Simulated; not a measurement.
**Single-point calculation, with input and output: BN**

System: BN (P1, 12 atoms in the cell).
Method: DFT PBE, scalar-relativistic, plane waves, PAW, PAW set soft_1, no spin polarisation.

The structure derives from a Materials Project entry. Figures and captions count atoms from 1; the log counts them from 0 in places.

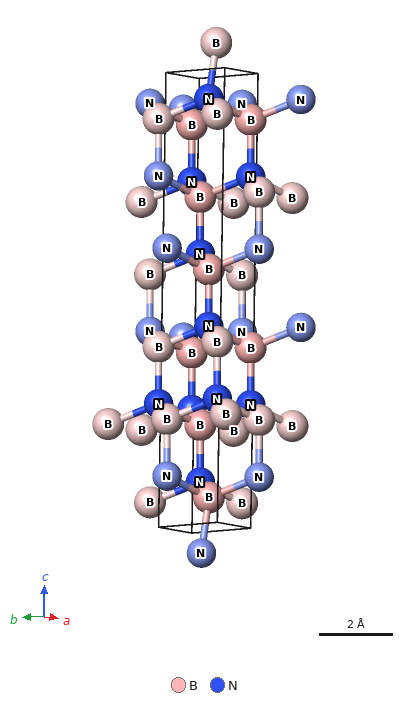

Figure 1. The structure as given in the input (ball-and-stick view of the cell of the calculation, set on other vectors, seen at an oblique angle; neighbours outside the cell are drawn fainter).

## Input
```yaml
crystal:
  lattice:
    - [1.8120810294, -1.8120810294, 0.0]
    - [1.8120810294, 0.0, -1.8120810294]
    - [7.6510087908, 7.2483241176, 6.8456394444]
  atoms:
    - { symbol: B, position: [1.0, -0.0879555556, 0.3958] }
    - { symbol: B, position: [0.3333333333, 0.2824148148, 0.2291333333] }
    - { symbol: B, position: [0.6666666667, 0.5416740741, 0.5624666667] }
    - { symbol: B, position: [1.0, 0.8009333333, 0.8958] }
    - { symbol: B, position: [0.3333333333, 0.1713037037, 0.7291333333] }
    - { symbol: B, position: [0.6666666667, 0.6527851852, 0.0624666667] }
    - { symbol: "N", position: [0.6666666667, 0.5694518519, 0.4374666667] }
    - { symbol: "N", position: [1.0, 0.9398222222, 0.2708] }
    - { symbol: "N", position: [0.3333333333, 0.1990814815, 0.6041333333] }
    - { symbol: "N", position: [0.6666666667, 0.4583407407, 0.9374666667] }
    - { symbol: "N", position: [0.0, -0.1712888889, 0.7708] }
    - { symbol: "N", position: [0.3333333333, 0.3101925926, 0.1041333333] }
basis:
  ecutwfc: 520.0
kpoints:
  mp_grid: { grid: [10, 10, 2] }
hamiltonian:
  xc: pbe
  pseudopotentials: { kind: paw, paw: { folder: soft_1 } }
scf:
  occupations: { method: gaussian, width: 0.05 }
output:
  forces: true
  stress: true
  eigenvalues: true
  write_density: true
  write_potential: true
  elf: true
  volumetric_format: npy
```

Launched with:
```bash
dft run input.yaml --threads 2 --pin off --max-ram 4096MiB --backend cpu --events-out ev --progress --plain --runs-dir out
```

## The program's output
```
Engine: dft, aarch64-unknown-linux-gnu
Pseudopotentials: kind: paw
Pseudopotential: B, paw, valence charge 3, recommended cutoff 420 eV (normal), [file]
Pseudopotential: N, paw, valence charge 5, recommended cutoff 420 eV (normal), [file]
Functional definition: PBE
  parameter kappa = 0.804
  parameter beta = 0.06672455060314922
  exchange = pbe_x(kappa = kappa, mu = beta*pi^2/3)
  correlation = pbe_c(beta = beta)
Crystal: 12 atoms, lattice volume = 71.403 Å³
Basis set: ecut = 520 eV, 1933 PW (Γ), exchange–correlation on 40×40×192 points (8 copies of the dense FFT grid, shifted against one another)
Bands: 36, of which v1, the nominal top of the filled ones, is band 24 counted from 1 (23 counted from 0)
Symmetry: 1 space group operations
Space group: P1 (ITA 1), of the structure as read, at distance tolerance 4.1e-5 Å
k-points: 104 of 200 (time reversal used)
Non-local potential: B, projectors of the file, l = 0: 2, l = 1: 2, l = 2: 1
Non-local potential: N, projectors of the file, l = 0: 2, l = 1: 2, l = 2: 1
PAW form: soft (Blöchl's): semilocal exchange-correlation on the pseudo side does not see the compensation charge
PAW one-centre angular grid: B, 110 points (default); XC on 64 Gauss nodes
PAW one-centre angular grid: N, 110 points (default); XC on 64 Gauss nodes
Initial density: superposition of atomic densities (chi_scale 0.1, normalization cell, long waves kept (reshape's long-wave potential 0.00 eV rms))
Initial wavefunctions: pseudopotential atomic-orbital guess
Functional: x = pbe(κ = 0.804, μ = 0.2195149727645171), c = pbe(β = 0.06672455060314922)
SCF iter   1: F=—  HF=-3256.574854 eV  |F-HF|=—  |Δ(HF+E_count)|=         —  Δρ=1.44e-1  dr2=1.20e1  ethr=3.10e-3  ⟨swp⟩=6.7  Hψ=16906  notcnv=0  defer=87
preconditioner: auto → none  [insulator: Δε(μ)=4.769 eV  Ē_g=18.016 eV  σ=0.050 eV  W_gap=1.00  n_scr=10 (ndim 8)  ℏωp=30.4 eV  f_vac=0.000  D(μ)=0.00/eV (n_scr^D=0)  ε∞_Penn≈3.9]
SCF iter   2: F=—  HF=-3252.895748 eV  |F-HF|=—  |Δ(HF+E_count)|=    3.68e0  Δρ=5.01e-2  dr2=1.01e0  ethr=3.10e-3  ⟨swp⟩=3.0  Hψ=8138  notcnv=0  defer=674
SCF iter   3: F=—  HF=-3252.741634 eV  |F-HF|=—  |Δ(HF+E_count)|=   1.54e-1  Δρ=1.45e-2  dr2=7.61e-2  ethr=2.10e-3  ⟨swp⟩=2.0  Hψ=3644  notcnv=0  defer=674
SCF iter   4: F=—  HF=-3252.745771 eV  |F-HF|=—  |Δ(HF+E_count)|=   4.14e-3  Δρ=1.46e-3  dr2=6.05e-4  ethr=1.58e-4  ⟨swp⟩=3.0  Hψ=6142  notcnv=0  defer=674
SCF iter   5: F=—  HF=-3252.746086 eV  |F-HF|=—  |Δ(HF+E_count)|=   3.15e-4  Δρ=2.94e-4  dr2=6.07e-5  ethr=1.26e-6  ⟨swp⟩=2.0  Hψ=5311  notcnv=0  defer=674
SCF iter   6: F=—  HF=-3252.746112 eV  |F-HF|=—  |Δ(HF+E_count)|=   2.62e-5  Δρ=4.97e-5  dr2=1.11e-6  ethr=1.26e-7  ⟨swp⟩=2.0  Hψ=5512  notcnv=0  defer=674
SCF iter   7: F=—  HF=-3252.746112 eV  |F-HF|=—  |Δ(HF+E_count)|=   1.58e-7  Δρ=1.56e-5  dr2=1.27e-7  ethr=2.08e-10  ⟨swp⟩=18.5  Hψ=31450  notcnv=0
SCF iter   8: F=-3252.746112 eV  HF=-3252.746112 eV  |F-HF|=3.87e-9  |Δ(HF+E_count)|=   2.65e-8  Δρ=3.97e-6  dr2=5.07e-9  ethr=2.08e-10  ⟨swp⟩=7.3  Hψ=18415  notcnv=0
SCF 1 converged in 8 iterations: F = -3252.746112 eV  dr2 = 5.07e-9
  greatest PAW one-centre occupation: 0.790 electrons in one spin orbital (limit 2), on the N atom at site 11 (counted from 0), in its partial waves of l = 0
SCF converged after 8 iterations
Free energy (F): -3252.746112 eV
Harris-Foulkes:  -3252.746112 eV  (|F-HF|=3.87e-9)
Internal energy: -3252.746112 eV  (E = F + TS)
E sigma→0 (E₀):  -3252.746112 eV
Fermi energy:    13.153363 eV
--- Per-component energies (eV) ---
  E_band       = 156.299916
  E_kinetic    = 1097.751179
  E_local      = -952.366236  (includes V_loc(G=0)·N_el)
  E_nonlocal   = 253.402862
  E_hartree    = 293.875762
  E_xc         = -558.283756
  E_vxc        = -690.335904  (∫ρ·V_xc dr)
  E_paw        = -1239.684058  (= ΣΔE_a)
  E_vpaw       = -139.903587  (= ΣTr[D̂ρ^β])
  E_aug_tail   = -0.000105  (compensation charges beyond the density's cutoff)
  E_ewald      = -2147.441761
  E_smearing   = -0.000000  (= −TS)
  E_closure    = 0.000000  (closes the sum)
  Σ components = -3252.746112   (vs F -3252.746112, Δ=0.00e0)
--- Forces (eV/Å), atoms counted from 1 ---
  atom   1  B      0.03260399     0.04628966     0.05439725
  atom   2  B     -0.06112464     0.15449449     0.17780173
  atom   3  B      0.04074757     0.04327091     0.04557785
  atom   4  B      0.02469133    -0.25521334     0.06510468
  atom   5  B      0.01973259     0.04111218     0.06283929
  atom   6  B     -1.79656585    -0.02686684     1.86485460
  atom   7  N     -0.04454129    -0.04268375    -0.04315598
  atom   8  N     -0.06961191    -0.03781669    -0.01483299
  atom   9  N     -0.03038806    -0.04444439    -0.05900639
  atom  10  N      1.93025941    -0.32563227    -2.18701099
  atom  11  N      0.09177273    -0.08340171    -0.25631939
  atom  12  N     -0.13757285     0.53089163     0.28974402
  max |Σ_I F_I| component: 6.31e-6 eV/Å
--- Stress (GPa, compression-positive) ---
      -11.879317      -5.071853       2.126056
       -5.071851       3.982461       8.539406
        2.126055       8.539406       8.073900
  P = ⅓ Tr σ = 0.0590 GPa (0.590 kbar)
--- Band table (eV; the first three rows and the last of 104) ---
  k-point 0: bands = ["-9.1041", "-8.4524", "-8.3654", "-6.5984", "-6.5091", "-4.8682", "0.4675", "3.2128", "3.3688", "8.0422", "8.2044", "9.1049", "9.1760", "9.4308", "9.4888", "9.5798", "9.7602", "10.1497", "10.3950", "10.5023", "10.5948", "10.9368", "11.0576", "11.4468", "18.7655", "19.7228", "19.8676", "20.1173", "20.2917", "20.4282", "20.5147", "20.7185", "20.8306", "20.8858", "21.0217", "21.1278"]
  k-point 1: bands = ["-9.0031", "-8.8395", "-7.6398", "-7.5679", "-5.5255", "-5.3650", "1.2378", "1.4295", "5.5918", "5.7618", "9.1425", "9.1600", "9.3060", "9.4358", "9.6499", "9.8939", "9.9820", "10.1132", "10.1826", "10.3463", "10.7096", "10.8958", "10.9868", "11.1081", "18.7682", "19.7952", "20.0072", "20.1326", "20.1732", "20.2762", "20.5337", "20.6612", "20.8144", "21.0542", "21.0603", "21.2742"]
  k-point 2: bands = ["-8.8895", "-8.2520", "-8.1446", "-6.4303", "-6.2915", "-4.7070", "0.6821", "3.3102", "3.5529", "7.8767", "7.9991", "8.2559", "8.4878", "8.7363", "8.9027", "9.0919", "9.3721", "9.6028", "9.6879", "9.7627", "10.1765", "10.5579", "10.7558", "11.3065", "18.6294", "19.6613", "19.8779", "20.3420", "20.4086", "20.6142", "20.7352", "20.9545", "21.1580", "21.3988", "21.4747", "21.6824"]
  k-point 103: bands = ["-4.9663", "-4.7144", "-4.5878", "-4.1570", "-3.9312", "-3.5970", "0.6827", "0.9069", "1.7648", "2.4503", "2.6039", "2.6333", "5.4764", "5.7584", "5.8318", "6.2792", "6.4609", "7.0750", "7.3887", "7.5079", "8.1984", "8.5888", "8.8357", "8.9734", "16.1072", "16.4221", "18.2244", "18.6350", "19.4520", "20.6596", "20.8533", "21.0278", "21.5027", "21.8990", "22.2578", "22.5801"]
```

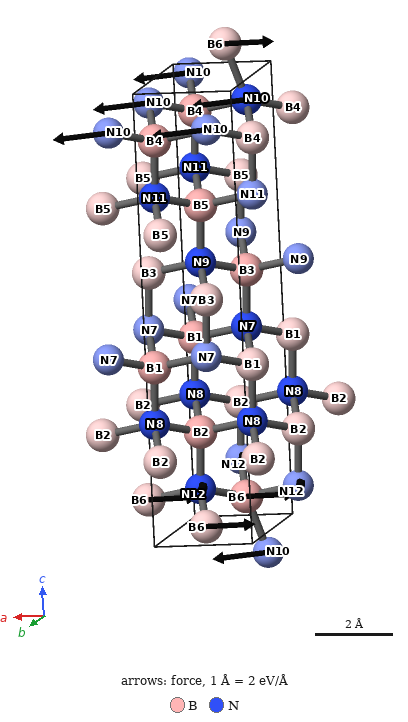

Figure 2. Forces on the atoms as black arrows (ball-and-stick view of the cell of the calculation, set on other vectors, seen at an oblique angle; neighbours outside the cell are drawn fainter; atoms are numbered from 1 in the order of the input); the smallest are left out. The largest act on N10 (2.94 eV/Å); B6 (2.59 eV/Å). The geometry is not a stationary point of this energy.

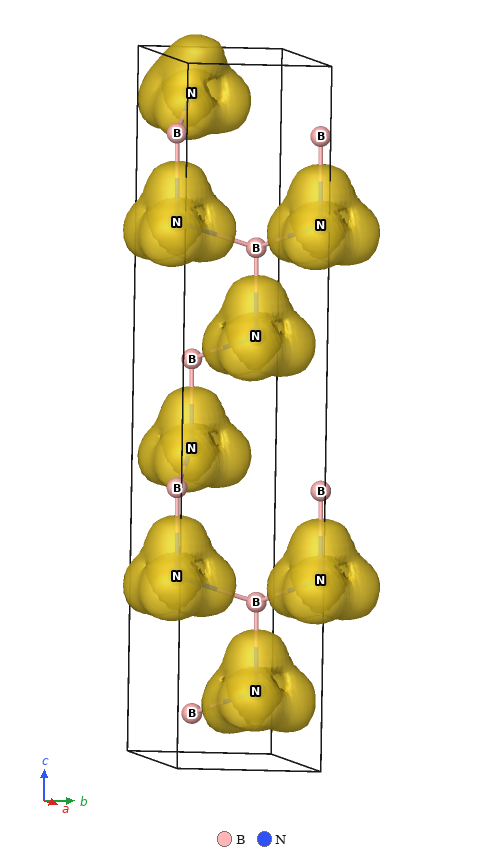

Figure 3. Isosurface of the ELF at 0.7 (yellow), seen slightly off an axis. Core shells and regions of very low density are left out. Sticks mark near contacts. The outline is the cell set on symmetry axes. Values along the shortest contacts: B–N (1.67 Å): the ELF peaks at about 0.90 between the atoms (a shared but strongly polarised pair). The fields are those of the smooth PAW valence density.

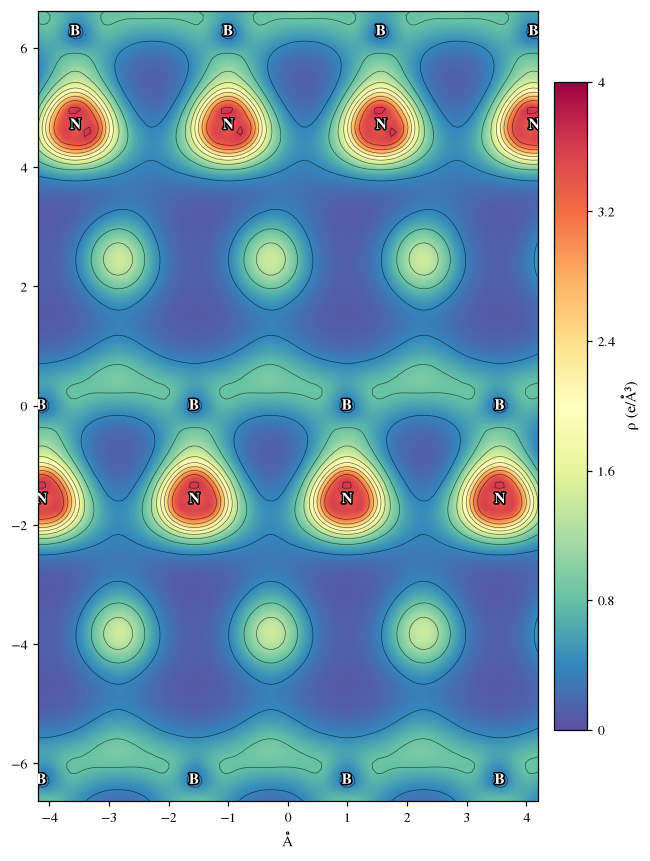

Figure 4. Valence charge density (pseudo) on the (010) plane of the conventional cell. Atoms in the plane: B and N. B–N (1.57 Å): the density is about 1.4 e/Å³ at the midpoint. Away from the nuclei the density in this plane falls to 0.08 e/Å³ at its lowest.

## Summary

| quantity | value |
| --- | --- |
| outcome | converged |
| space group (tolerance 0.01 Å) | P1 (1) |
| electrons treated | 48 |
| free energy | −3252.7461 eV |
| Fermi energy | 13.153 eV |
| gap on the k-point mesh | 3.41 eV |
| pressure | 0.06 GPa |
| largest force (length of the vector) | 2.935 eV/Å |
| hardware | 2 threads of Arm Neoverse N1, 98 GiB of memory available, shared host |
| wall time | 48 s (CPU time 94 s) |
| peak memory | 0.51 GiB |
